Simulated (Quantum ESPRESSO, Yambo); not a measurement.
MgO (Fm-3m), treated twice.

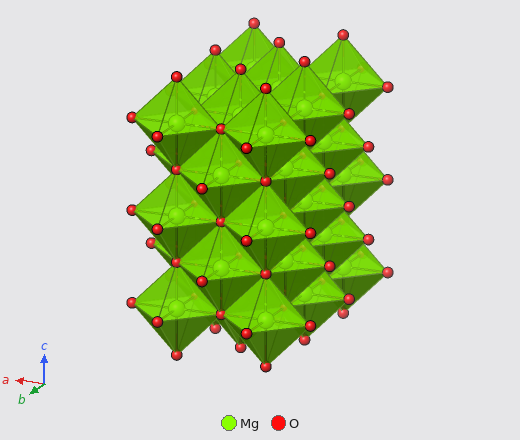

The structure (magnesium green, oxygen red). 1×2×2 conventional cells are drawn. Some periodic images of atoms are drawn too.

```cif
data_structure
_symmetry_space_group_name_H-M 'P 1'
_symmetry_Int_Tables_number 1
_cell_length_a 2.9656
_cell_length_b 2.9656
_cell_length_c 2.9656
_cell_angle_alpha 60.000
_cell_angle_beta 60.000
_cell_angle_gamma 60.000
_cell_volume 18.44
loop_
_atom_site_label
_atom_site_type_symbol
_atom_site_fract_x
_atom_site_fract_y
_atom_site_fract_z
_atom_site_occupancy
Mg1 Mg 0.00000 0.00000 0.00000 1
O2 O 0.50000 0.50000 0.50000 1
```

The cell and positions are those that the Materials Project relaxed with its own functionals (PBE, PBE+U or r2SCAN), kept fixed.

The first (Yambo, G0W0 on PBE, norm-conserving files, 4×4×4 mesh, 49 bands, screening to 129.3 eV, Godby-Needs plasmon pole) moved the gap on the mesh from 4.89 eV to 7.03 eV.

**Question.** What gap does the second give (Yambo, evGW0 on PBE, norm-conserving files, 4×4×4 mesh, 49 bands, screening to 129.3 eV, Godby-Needs plasmon pole, carried to self-consistency)?

7.31 eV, that is +0.28 eV from the first. Updating the levels in G widens the gap a little.

The 4×4×4 mesh is coarse for this cell, which bears on the long-range parts of exchange and screening.

Measured cost of this study's runs, whether or not they are used above (PBE, MgO, 2 atoms, cutoff 76 Ry), all on 4 MPI ranks of Arm Neoverse V1, shared host:

| program | run | k-mesh | bands | wall time |
| --- | --- | --- | --- | --- |
| Quantum ESPRESSO's pw.x | SCF | 8×8×8 | – | 2.2 s |
| Quantum ESPRESSO's pw.x | states at fixed density | 4×4×4 | 49 | 1.3 s |

Each time is that of one step. Some steps read the files of earlier runs, which need not all be listed here.

[Paths, hosts, dates, memory and timing lines, banners, echoed tables and standing remarks are left out of the program output.]

[Logs are printed without paths, hosts, clocks, repeated set-up lines and the standing remarks that a program may print on its own settings, such as how far it seeks lower states.]

[Runs of the session that timed out or met a known fault of the program may be left out.]

[Hosts, paths, dates, database ids (printed as entryN), source tags and the programs' standing remarks are cut or masked in the printed files.]

[This study's Quantum ESPRESSO runs used version 7.5.]
